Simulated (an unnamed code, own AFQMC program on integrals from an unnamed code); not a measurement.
# CH₂B (doublet): quantum Monte Carlo beside coupled cluster at distance B1–C2 = 1.642 Å, cc-pVDZ, part 2 of 2

unnamed code, Gaussian basis, and an in-house AFQMC program on its integrals; all values are calculated; cc-pVDZ, frozen cores.

## 9. CCSDT(Q) on UHF

in.yaml reads:

```yaml
crystal:
  periodic: [false, false, false]
  atoms:
    - {symbol: B, position_ang: [0.000000, 0.000000, 0.795288]}
    - {symbol: C, position_ang: [0.000000, 0.000000, -0.846712]}
    - {symbol: H, position_ang: [0.000000, 0.000000, 1.967748]}
    - {symbol: H, position_ang: [0.000000, 0.000000, -1.916324]}
basis:
  gaussian: {orbitals: cc-pVDZ}
magnetization: {spin_polarized: true, initial_magnetization: 1}
correlation: {method: ccsdt_q, electrons: outside_noble_gas}
```

On the command line:

```sh
$ dft run in.yaml --threads 1 --pin off --events-out ev --progress --plain --max-ram 1382MiB
```

Standard output, shortened:

```text
Functional definition: HF
  name "HF"
  cite "Fock, Z. Phys. 61, 126 (1930) doi:10.1007/BF01340294"
  parent pbe
[...]
656 factors; integrals over basis functions are off by at most 1.8e-7 eV
[...]
mean field -1729.35936995 eV, -63.5527846438 hartree, gradient 1.5e-6 eV, S^2 1.363892; 8 other end points of the search recorded, 0 dependent functions left out
determinant -1729.35936995 eV, -63.5527846438 hartree, with singles and doubles -1735.01109788 eV, -63.7604818143 hartree
determinant -1728.88106683 eV, -63.5352073285 hartree, with singles and doubles -1734.97470265 eV, -63.7591443144 hartree
determinant -1727.05574508 eV, -63.4681279912 hartree, with singles and doubles -1732.07942237 eV, -63.6527447266 hartree
determinant -1729.35936995 eV, -63.5527846438 hartree, with singles and doubles -1735.03375914 eV, -63.7613146003 hartree
determinant -1728.88106683 eV, -63.5352073285 hartree, with singles and doubles -1735.00508244 eV, -63.7602607510 hartree
determinant -1728.81519723 eV, -63.5327866652 hartree, with singles and doubles -1735.02938732 eV, -63.7611539387 hartree
determinant -1728.81519723 eV, -63.5327866652 hartree, with singles and doubles -1735.03317140 eV, -63.7612930010 hartree
2 core orbitals not correlated: weight in the atoms' cores, before any rotation towards them, 1.000 or more for the frozen orbitals, at most 0.000 for the correlated occupied ones
reference -1729.35936995 eV, -63.5527846438 hartree; 5, 4 occupied and 31, 32 virtual orbitals, 656 factors
second order -4.28772791 eV of doubles, -0.00000000 eV of singles
cycle   1  -4.90304007 eV  change   -6.2e-1 eV  update   9.5e-2
[...]
cycle  23  -6.01780089 eV  change   -6.2e-7 eV  update   3.9e-7
perturbative correction -0.03091135 eV, -0.0011359710 hartree
Total energy: -1735.40808219 eV, -63.7750707186 hartree
```

It took 19 s on 1 thread of Intel Xeon Platinum 8259CL at 2.50GHz (Skylake/Cascade Lake), shared host; peak memory 0.25 GiB.

From the report: ⟨S²⟩ of the determinant 1.364 (pure doublet: 0.75); correlation -6.0487 eV; T1 0.109; largest double amplitude 0.23. The determinant is far from a pure spin state, so its energy mixes those of several spin states (harmless only where they are near-degenerate, as at dissociation).

## 10. Phaseless AFQMC, CISD trial on UHF

It reads the integrals that the CCSD(T) run on this determinant wrote.

On the command line:

```sh
$ afqmc ham --method phaseless --trial cisd --walkers 60 --populations 1 --least-time 40 --time-step 0.005 --steps-per-block 50 --equilibration-blocks 28 --max-blocks 300 --target-error 0.00036 --factor-cut 1e-05 --start spin_pure --seed 9178 --release-times 0.24,0.51,0.99,1.62,2.4 --release-step 0.03 --release-every 4 --taylor-order 6
```

Standard output:

```text
orbitals 36  electrons 5 4  factors 267 of 354
reference energy -63.55278432 Eh
CCSD correlation -0.20852977 Eh in 15 cycles, weight of the determinant in the CISD state 0.7290
energy of the start -63.728882 Eh
 block  time / (1/Eh)  mean weight  energy / Eh
     1     0.250  1.0039  -63.746516
     2     0.500  1.0002  -63.759203
     3     0.750  0.9998  -63.761963
     4     1.000  1.0012  -63.771239
     5     1.250  1.0008  -63.769305
     6     1.500  0.9989  -63.765502
     7     1.750  1.0020  -63.765069
     8     2.000  0.9985  -63.766434
     9     2.250  1.0013  -63.771891
    10     2.500  1.0000  -63.764556
    17     4.250  1.0019  -63.772635
    25     6.250  1.0025  -63.785415
    33     8.250  1.0013  -63.785946
    41    10.250  1.0005  -63.776585
    49    12.250  0.9998  -63.774934
    57    14.250  0.9983  -63.772323
    65    16.250  0.9999  -63.780607
    73    18.250  1.0008  -63.775502
    81    20.250  0.9987  -63.787805
    89    22.250  0.9986  -63.790435
    97    24.250  0.9989  -63.778984
   105    26.250  1.0000  -63.761821
   113    28.250  1.0012  -63.782435
   121    30.250  1.0002  -63.801365
   129    32.250  0.9987  -63.763107
   137    34.250  1.0015  -63.777044
   145    36.250  1.0016  -63.775227
   153    38.250  1.0016  -63.774098
   161    40.250  0.9998  -63.769303
   169    42.250  0.9983  -63.783457
   177    44.250  1.0005  -63.774051
   185    46.250  1.0008  -63.775267
   193    48.250  1.0004  -63.777574
   201    50.250  1.0001  -63.778671
   209    52.250  1.0018  -63.770951
   217    54.250  1.0004  -63.781693
   225    56.250  0.9986  -63.777719
   233    58.250  1.0023  -63.770915
   241    60.250  0.9994  -63.772711
   249    62.250  0.9989  -63.776734
   257    64.250  1.0012  -63.772641
   265    66.250  1.0004  -63.771164
   273    68.250  1.0003  -63.770301
   281    70.250  1.0020  -63.765409
   289    72.250  1.0003  -63.780796
   297    74.250  1.0006  -63.774724
   305    76.250  0.9997  -63.774898
   313    78.250  1.0005  -63.779733
   321    80.250  1.0016  -63.766690
blocks merged  error / Eh  count
     1  0.000432  300
     2  0.000537  150
     4  0.000632  75
     8  0.000658  37
    16  0.000669  18
    32  0.000852  9
released: time / (1/Eh)  energy / Eh  error  mean overlap
  0.24  -63.774565  0.000972  0.9924
  0.51  -63.775227  0.000863  0.9897
  0.99  -63.774395  0.000936  0.9934
  1.62  -63.773804  0.000903  0.9960
  2.40  -63.774392  0.000991  1.0141
energy -63.773925 +/- 0.000669 Eh
```

Energy -1735.3769 ± 0.0182 eV. Caveats: constraint bias not in the error; error above the target.

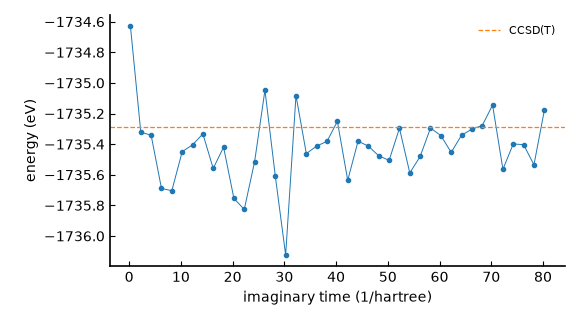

Block energies along the walk.

## 11. Phaseless AFQMC, single-determinant trial on UHF

It reads the integrals that the CCSD(T) run on this determinant wrote.

On the command line:

```sh
$ afqmc ham --method phaseless --trial hf --walkers 120 --populations 1 --least-time 40 --time-step 0.005 --steps-per-block 20 --equilibration-blocks 112 --max-blocks 600 --target-error 0.00108 --factor-cut 1e-05 --start spin_pure --seed 2289 --taylor-order 6
```

Standard output:

```text
orbitals 36  electrons 5 4  factors 267 of 354
reference energy -63.55278432 Eh
CCSD correlation -0.20852977 Eh in 15 cycles, weight of the determinant in the CISD state 0.7290
energy of the start -63.566122 Eh
 block  time / (1/Eh)  mean weight  energy / Eh
     1     0.100  1.0004  -63.610819
     2     0.200  1.0002  -63.650203
     3     0.300  1.0032  -63.668956
     4     0.400  1.0016  -63.690939
     5     0.500  1.0023  -63.709178
     6     0.600  1.0022  -63.722890
     7     0.700  1.0010  -63.727522
     8     0.800  1.0007  -63.735701
     9     0.900  1.0010  -63.741230
    10     1.000  1.0001  -63.742170
    18     1.800  0.9999  -63.747025
    35     3.500  1.0014  -63.808585
    52     5.200  0.9983  -63.744410
    69     6.900  0.9993  -63.764688
    86     8.600  0.9988  -63.744063
   103    10.300  1.0009  -63.785956
   120    12.000  1.0007  -63.763244
   137    13.700  0.9976  -63.747069
   154    15.400  1.0011  -63.791866
   171    17.100  0.9990  -63.798048
   188    18.800  1.0017  -63.779675
   205    20.500  1.0004  -63.794132
   222    22.200  1.0016  -63.778523
   239    23.900  1.0019  -63.764346
   256    25.600  1.0007  -63.739991
   273    27.300  0.9989  -63.751926
   290    29.000  1.0003  -63.753182
   307    30.700  1.0006  -63.749719
   324    32.400  1.0010  -63.771036
   341    34.100  0.9999  -63.782779
   358    35.800  0.9986  -63.758852
   375    37.500  1.0003  -63.767635
   392    39.200  0.9989  -63.764891
   409    40.900  0.9992  -63.778576
   426    42.600  0.9999  -63.763341
   443    44.300  1.0007  -63.782695
   460    46.000  1.0007  -63.789130
   477    47.700  1.0011  -63.765071
   494    49.400  0.9997  -63.771734
   511    51.100  1.0022  -63.813493
   528    52.800  1.0021  -63.737708
   545    54.500  1.0010  -63.775557
   562    56.200  0.9982  -63.769570
   579    57.900  0.9998  -63.767504
   596    59.600  1.0011  -63.793579
   613    61.300  1.0001  -63.809907
   630    63.000  0.9984  -63.761088
   647    64.700  1.0002  -63.752114
   664    66.400  0.9986  -63.776656
   681    68.100  0.9984  -63.747764
   698    69.800  0.9986  -63.746769
blocks merged  error / Eh  count
     1  0.000678  600
     2  0.000893  300
     4  0.001146  150
     8  0.001455  75
    16  0.001794  37
    32  0.002028  18
    64  0.002217  9
energy -63.772906 +/- 0.002028 Eh
```

Energy -1735.3492 ± 0.0552 eV. Caveats: constraint bias not in the error; error above the target.

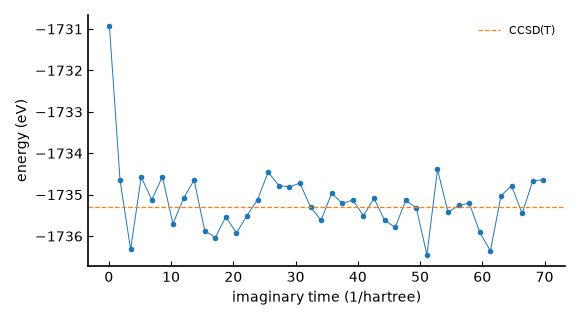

Block energies along the walk.

## 12. Free-projection AFQMC, CISD trial on UHF

It reads the integrals that the CCSD(T) run on this determinant wrote.

On the command line:

```sh
$ afqmc ham --method free --trial cisd --walkers 60 --time-step 0.03 --max-blocks 80 --target-error 0.00036 --factor-cut 1e-05 --seed 9817 --times 0,0.3,0.6,1.2,1.8,2.4,3.6,4.8,6 --taylor-order 8
```

Standard output:

```text
orbitals 36  electrons 5 4  factors 267 of 354
reference energy -63.55278432 Eh
CCSD correlation -0.20852977 Eh in 15 cycles, weight of the determinant in the CISD state 0.7290
repeat  energy at the last time / Eh  error
    10  -63.767822  0.002891
    20  -63.771892  0.002886
    30  -63.775157  0.002207
    40  -63.775890  0.001942
    50  -63.774418  0.001623
    60  -63.773258  0.001531
    70  -63.773986  0.001569
    80  -63.773657  0.001457
time / (1/Eh)  energy / Eh  error  mean overlap
  0.00  -63.761904  0.000394  1.3750
  0.30  -63.767308  0.000466  1.3771
  0.60  -63.770552  0.000512  1.3791
  1.20  -63.773378  0.000638  1.3762
  1.80  -63.772339  0.000705  1.3918
  2.40  -63.773577  0.000792  1.4071
  3.60  -63.773377  0.001070  1.4338
  4.80  -63.776532  0.001389  1.3968
  6.00  -63.773657  0.001457  1.3652
energy -63.773657 +/- 0.001457 Eh
```

Energy -1735.3696 ± 0.0396 eV. The run doesn't count as converged. Caveats: remainder of the start not in the error; start is not spin pure; error above the target.

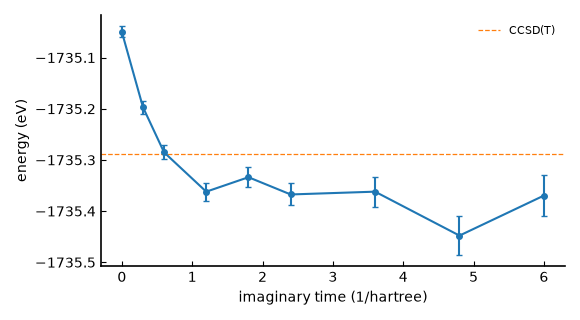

Energy against projection time, with error bars.

## 13. All levels side by side

On the UHF determinant, counted from CCSDT(Q) (a yardstick, not exact):

| level | energy (eV) | from CCSDT(Q) (kcal/mol) | statistical error (kcal/mol) |
| --- | --- | --- | --- |
| HF | -1729.3594 | +139.49 |  |
| MP2 | -1733.6471 | +40.61 |  |
| CCSD | -1735.0338 | +8.63 |  |
| CCSD(T) | -1735.2893 | +2.74 |  |
| CCSDT(Q) | -1735.4081 | 0.00 |  |
| Phaseless AFQMC, CISD trial, step 0.005, 60 walkers | -1735.3769 | +0.72 | 0.42 |
| Phaseless AFQMC, single-determinant trial, step 0.005, 120 walkers | -1735.3492 | +1.36 | 1.27 |

The functionals' totals stand on their own zeros and serve differences with other points: PBE -1737.915 eV; r2SCAN -1739.417 eV; PBE0 -1738.083 eV; B3LYP -1740.726 eV; wB97M-V -1739.467 eV; B2PLYP -1738.391 eV.

## 14. What came out

The summary covers parts 1 to 2.

| quantity | value |
| --- | --- |
| CCSD(T) on UHF from CCSDT(Q) | +2.74 kcal/mol |
| Phaseless AFQMC, CISD trial on UHF from CCSDT(Q) | +0.72 ± 0.42 kcal/mol |
| Phaseless AFQMC, single-determinant trial on UHF from CCSDT(Q) | +1.36 ± 1.27 kcal/mol |

In words: On UHF the phaseless walk with the CISD trial lies +0.72 kcal/mol from CCSDT(Q), within three error bars. Error bars are statistical and leave out the constraint, the time step and what remains of the start.
